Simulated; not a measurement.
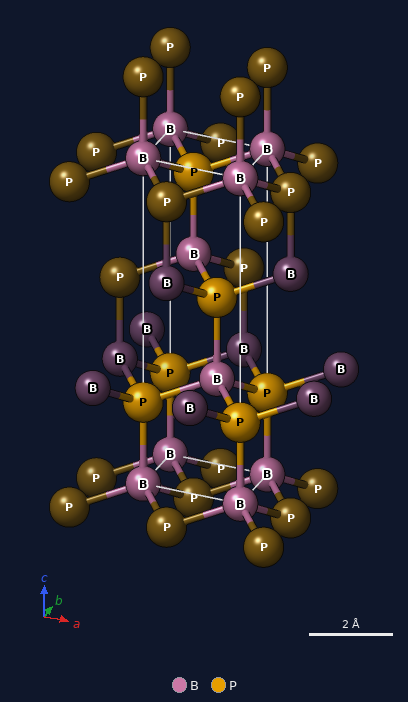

The structure (ball-and-stick view of the cell 3 times as large as that of the calculation, set on its symmetry axes, seen slightly off an axis; neighbours outside the cell are drawn fainter).

**Run report: BP, field-gradient calculation**

System: BP (R3m, 2 atoms in the cell).
Method: DFT, LDA, PAW with the program's default frozen-core files, scalar-relativistic, no spin polarisation.

The structure derives from an entry of the Crystallography Open Database. It belongs to a series of runs on one base structure; here: equal xy, yz and zx shear strains of +3 %, PAW files. Figures and captions count atoms from 1; the log counts them from 0 in places.

### Input file
```yaml
crystal:
  lattice:
    - [0.06807, 2.303035, 2.303035]
    - [2.303035, 0.06807, 2.303035]
    - [2.303035, 2.303035, 0.06807]
  atoms:
    - { symbol: B, position: [0.0, 0.0, 0.0] }
    - { symbol: P, position: [0.75, 0.75, 0.75] }
kpoints:
  mp_grid: { grid: [15, 15, 15] }
scf:
  occupations: { method: fermi_dirac, width: 0.05 }
hamiltonian:
  xc: lda
  pseudopotentials: { kind: paw }
output:
  forces: true
  stress: true
  eigenvalues: true
  efg: { contact_densities: true }
  write_density: true
  write_potential: true
  elf: true
  volumetric_format: npy
```

Run on 1 thread of Arm Neoverse V2, 24 GiB of memory available, shared host.

Run as:
```bash
dft run input.yaml --threads 1 --pin off --max-ram 3072MiB --backend cpu --events-out ev --progress --plain --runs-dir out
```

### The program's output
```
Engine: dft, aarch64-unknown-linux-gnu
Pseudopotentials: kind: paw
Pseudopotential: B, paw, valence charge 3, recommended cutoff 420 eV (normal), B.paw
Pseudopotential: P, paw, valence charge 5, recommended cutoff 420 eV (normal), P.paw
Functional definition: SPW92
  exchange = slater_x
  correlation = pw_c
Crystal: 2 atoms, lattice volume = 23.348 Å³
Basis set: ecut = 420 eV, 465 PW (Γ)
Bands: 8, of which v1, the nominal top of the filled ones, is band 4 counted from 1 (3 counted from 0)
Symmetry: 6 space group operations
Space group: R3m (ITA 160), of the structure as read, at distance tolerance 2.9e-5 Å
k-points: 344 of 3375 (time reversal used)
Non-local potential: B, projectors of the file, l = 0: 2, l = 1: 2, l = 2: 1
Non-local potential: P, projectors of the file, l = 0: 2, l = 1: 2, l = 2: 2
PAW form: soft (Blöchl's): semilocal exchange-correlation on the pseudo side does not see the compensation charge
PAW frozen core: B, regenerated for the run's functional, and the local potential with it (the file was generated under x = pbe(κ = 0.804, μ = 0.2195149727645171), c = pbe(β = 0.06672455060314922))
PAW frozen core: P, regenerated for the run's functional, and the local potential with it (the file was generated under x = pbe(κ = 0.804, μ = 0.2195149727645171), c = pbe(β = 0.06672455060314922))
PAW one-centre angular grid: B, 110 points (default); XC on 64 Gauss nodes
PAW one-centre angular grid: P, 110 points (default); XC on 64 Gauss nodes
Initial density: superposition of atomic densities (neutral atoms: chi_scale 0, normalization atom), corrected by the library's trained network
Initial wavefunctions: pseudopotential atomic-orbital guess
Functional: x = slater, c = lda
SCF iter   1: F=—  HF=-876.589726 eV  |F-HF|=—  |Δ(HF+E_count)|=         —  Δρ=5.35e-3  dr2=5.44e-3  ethr=1.77e-3  ⟨swp⟩=6.1  Hψ=25770  notcnv=0
preconditioner: auto → none  [insulator: Δε(μ)=1.061 eV  Ē_g=12.696 eV  σ=0.050 eV  W_gap=1.00  n_scr=0 (ndim 8)  ℏωp=21.7 eV  f_vac=0.000  D(μ)=0.00/eV (n_scr^D=0)  ε∞_Penn≈3.9]
SCF iter   2: F=—  HF=-876.588781 eV  |F-HF|=—  |Δ(HF+E_count)|=   9.45e-4  Δρ=2.42e-3  dr2=9.05e-4  ethr=6.79e-5  ⟨swp⟩=2.1  Hψ=6507  notcnv=0
SCF iter   3: F=—  HF=-876.588572 eV  |F-HF|=—  |Δ(HF+E_count)|=   2.09e-4  Δρ=1.09e-3  dr2=1.32e-4  ethr=1.13e-5  ⟨swp⟩=2.1  Hψ=3869  notcnv=0
SCF iter   4: F=—  HF=-876.588555 eV  |F-HF|=—  |Δ(HF+E_count)|=   1.67e-5  Δρ=3.10e-4  dr2=1.30e-5  ethr=1.66e-6  ⟨swp⟩=1.0  Hψ=2752  notcnv=0
SCF iter   5: F=—  HF=-876.588554 eV  |F-HF|=—  |Δ(HF+E_count)|=   1.78e-6  Δρ=5.44e-5  dr2=6.79e-7  ethr=1.63e-7  ⟨swp⟩=1.4  Hψ=3210  notcnv=0
SCF iter   6: F=-876.588553 eV  HF=-876.588553 eV  |F-HF|=1.29e-9  |Δ(HF+E_count)|=   1.43e-7  Δρ=3.93e-6  dr2=2.93e-9  ethr=1.25e-9  ⟨swp⟩=10.6  Hψ=20708  notcnv=0
SCF 1 converged in 6 iterations: F = -876.588553 eV  dr2 = 2.93e-9
  greatest PAW one-centre occupation: 0.771 electrons in one spin orbital (limit 2), on the P atom at site 1 (counted from 0), in its partial waves of l = 0
```

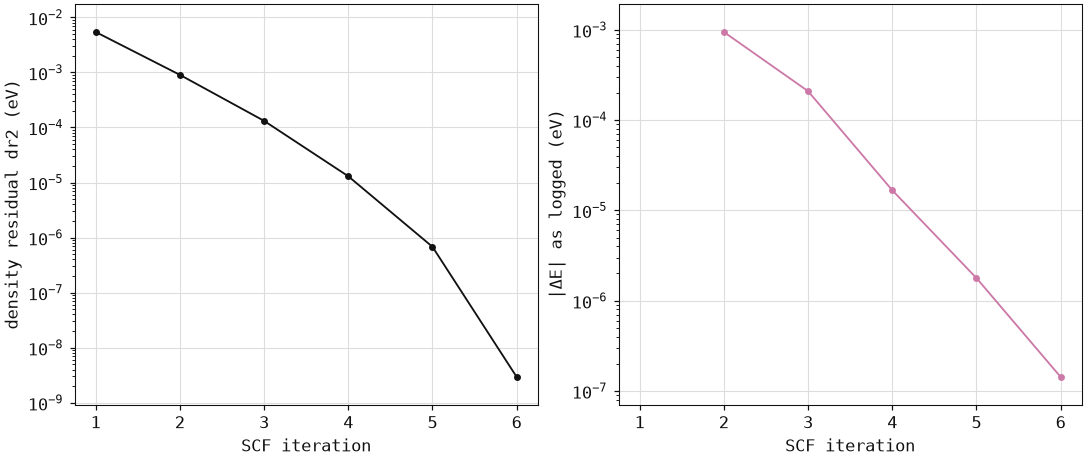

Convergence of the self-consistent field: density residual dr2 and size of the energy change against the SCF iteration. The residual falls at every step.

```
SCF converged after 6 iterations
Free energy (F): -876.588553 eV
Harris-Foulkes:  -876.588553 eV  (|F-HF|=1.29e-9)
Internal energy: -876.588553 eV  (E = F + TS)
E sigma→0 (E₀):  -876.588553 eV
Entropy (-TS):   -0.000000 eV (-0.000 meV/atom)
Fermi energy:    9.613972 eV
--- Per-component energies (eV) ---
  E_band       = 20.793513
  E_kinetic    = 122.132872
  E_local      = -70.338028  (includes V_loc(G=0)·N_el)
  E_nonlocal   = 46.922749
  E_hartree    = 17.056391
  E_xc         = -94.432058
  E_vxc        = -100.586249  (∫ρ·V_xc dr)
  E_paw        = -612.675808  (= ΣΔE_a)
  E_vpaw       = -11.450649  (= ΣTr[D̂ρ^β])
  E_aug_tail   = -0.000001  (compensation charges beyond the density's cutoff)
  E_ewald      = -285.417857
  E_core_change = 0.163186  (= ΣΔE_core)
  E_smearing   = -0.000000  (= −TS)
  E_closure    = 0.000000  (closes the sum)
  Σ components = -876.588553   (vs F -876.588553, Δ=0.00e0)
--- Forces (eV/Å), atoms counted from 1 ---
  atom   1  B     -0.15711141    -0.15711141    -0.15711141
  atom   2  P      0.15711852     0.15711852     0.15711852
  max |Σ_I F_I| component: 7.11e-6 eV/Å
--- Stress (GPa, compression-positive) ---
       -4.679227      -5.723774      -5.723774
       -5.723774      -4.679227      -5.723774
       -5.723774      -5.723774      -4.679227
  P = ⅓ Tr σ = -4.6792 GPa (-46.792 kbar)
--- PAW observables at the nuclei: V_zz in 10²¹ V/m², potentials from the cell's mean, atoms counted from 1 ---
  atom   1  B  V_zz =    +0.332774   η = 0.0000   by run symmetry: allowed
            electrostatic potential = -326.139581 V   contact ρ = 475.367101 e/Å³
  atom   2  P  V_zz =    +1.417032   η = 0.0000   by run symmetry: allowed
            electrostatic potential = -1495.843300 V   contact ρ = 15875.794570 e/Å³
--- Band table (eV; the first three rows and the last of 344) ---
  k-point 0: bands = ["-6.3443", "8.9540", "9.1123", "9.1123", "11.7432", "12.7486", "12.7486", "16.5430"]
  k-point 1: bands = ["-6.2622", "8.4875", "8.8152", "8.9607", "11.9607", "12.9185", "12.9524", "16.7910"]
  k-point 2: bands = ["-6.0171", "7.1377", "8.4658", "8.6048", "12.4166", "13.1362", "13.4254", "17.4136"]
  k-point 343: bands = ["-3.3295", "0.1541", "7.1387", "7.4832", "13.4554", "14.1983", "14.2038", "19.3593"]
```

### File v_z.tsv
```
# z_ang	v_es[eV]	v_tot[eV]
# format = dft-planar-average/11
# xc	lda
# density_cutoff_ev	1680
# datasets	B=:simpson_from_first_knot:soft:shift=-760788	P=:simpson_from_first_knot:soft:shift=-1724147
# lattice	0.068070000	2.303035000	2.303035000
# lattice	2.303035000	0.068070000	2.303035000
# lattice	2.303035000	2.303035000	0.068070000
# sites	2
# site	5	0.000000000	0.000000000	0.000000000
# site	15	3.505605000	3.505605000	3.505605000
0.000000	-2.362229e0	-1.463469e1
0.135737	-3.490263e-1	-1.216323e1
0.271475	1.719169e0	-9.574599e0
0.407212	3.812434e0	-6.954339e0
0.542949	5.892527e0	-4.389673e0
0.678686	7.747961e0	-2.118887e0
0.814424	9.104297e0	-4.315757e-1
0.950161	9.840820e0	5.338490e-1
1.085898	1.003349e1	8.354085e-1
1.221635	9.816133e0	5.991775e-1
1.357373	9.149289e0	-2.075078e-1
1.493110	7.888140e0	-1.711181e0
1.628847	6.017289e0	-3.905622e0
1.764585	3.713593e0	-6.600865e0
1.900322	1.295239e0	-9.477022e0
2.036059	-9.319677e-1	-1.222086e1
2.171796	-2.739097e0	-1.456923e1
2.307534	-4.060412e0	-1.639535e1
2.443271	-5.036751e0	-1.777338e1
2.579008	-5.792916e0	-1.878224e1
2.714745	-6.256032e0	-1.934029e1
2.850483	-6.215302e0	-1.925793e1
2.986220	-5.511213e0	-1.840052e1
3.121957	-4.163576e0	-1.679695e1
```

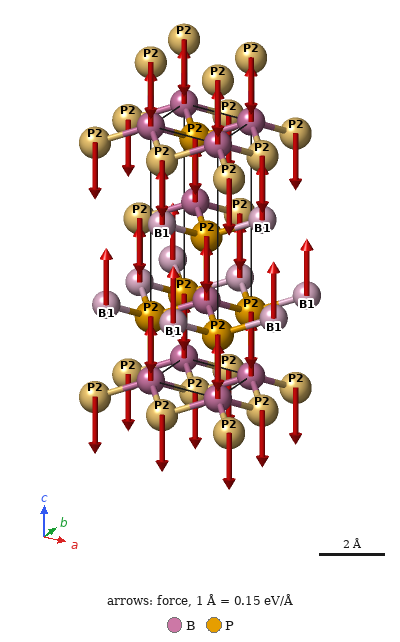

Forces on the atoms as red arrows (ball-and-stick view of the cell 3 times as large as that of the calculation, set on its symmetry axes, seen slightly off an axis; neighbours outside the cell are drawn fainter; atoms are numbered from 1 in the order of the input). The largest act on P2 (0.27 eV/Å); B1 (0.27 eV/Å). The geometry is not a stationary point of this energy.

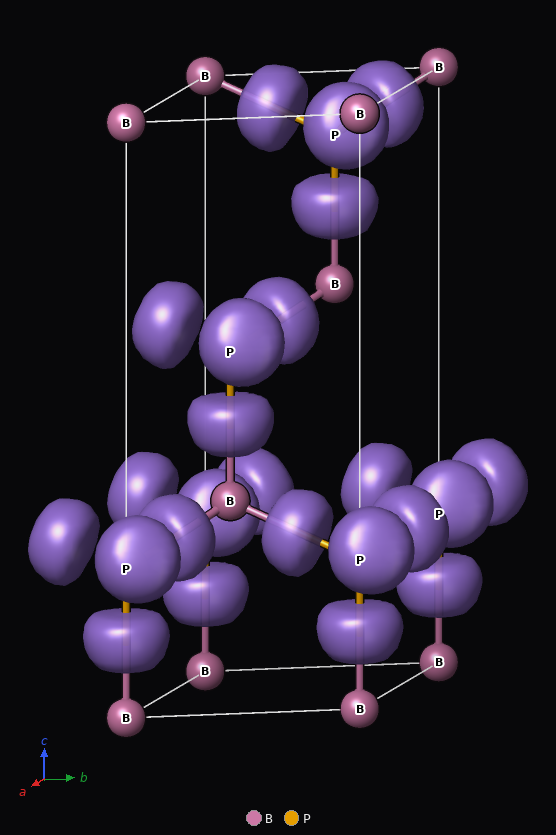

Isosurface of the ELF at 0.8 (purple), seen slightly off an axis. Core shells and regions of very low density are left out. Sticks mark near contacts. The outline is the cell set on symmetry axes. Profiles from the grid: B–P (1.95 Å): the ELF peaks at about 0.95 between the atoms, as expected for localised, shared-pair bonding. B–P (2.02 Å): the ELF peaks at about 0.95 between the atoms, which marks a covalent bond. Core electrons are frozen (PAW), so the fields are smoothed inside the atomic spheres.

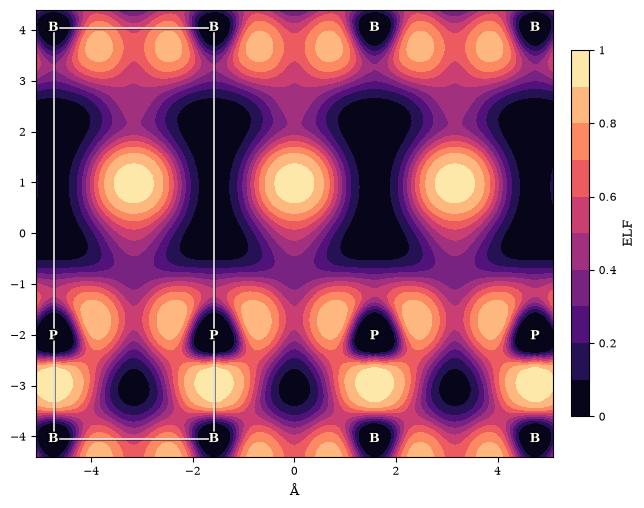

ELF on the (010) plane of the conventional cell. The section cuts through B and P sites. B–P (2.02 Å): the ELF peaks at about 0.95 between the atoms, as expected for localised, shared-pair bonding.

### Key numbers

| quantity | value |
| --- | --- |
| outcome | converged |
| space group (tolerance 0.01 Å) | R3m (160) |
| electrons treated | 8 |
| free energy | −876.5886 eV |
| Fermi energy | 9.614 eV |
| pressure | −4.68 GPa |
| field gradient V_zz (10²¹ V/m²) | B 0.33, P 1.42 |
| largest force (length of the vector) | 0.272 eV/Å |
| wall time | 11 s |
| peak memory | 0.39 GiB |
